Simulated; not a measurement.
# Magnetic order in a calculation of LiGdO₂

LiGdO₂, tetragonal, space group I4₁/amd (No. 141). Collinear spins, PBEsol+U. Arrows show the moments; their direction in space is only a way to draw them. Other atoms are drawn small. Thin lines mark a cell that repeats in the calculation.

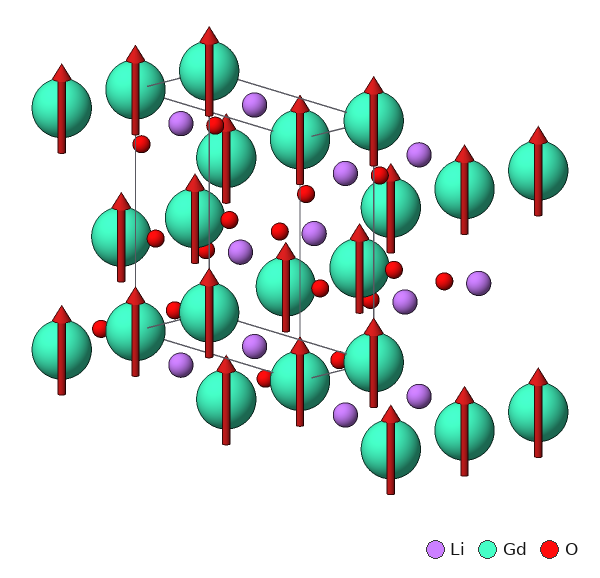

The Gd atoms carry 6.85 μB each, as the program attributes them to the atoms. All Gd moments point the same way: the order is ferromagnetic. Whether this order is the lowest in energy takes runs of other orders to tell.

Measured cost: 19 s on 4 threads of Arm Neoverse V1, shared host (SCF, PBEsol+U, spin-polarised, LiGdO2, 8 atoms, k-mesh 8×8×8, cutoff 420 eV).
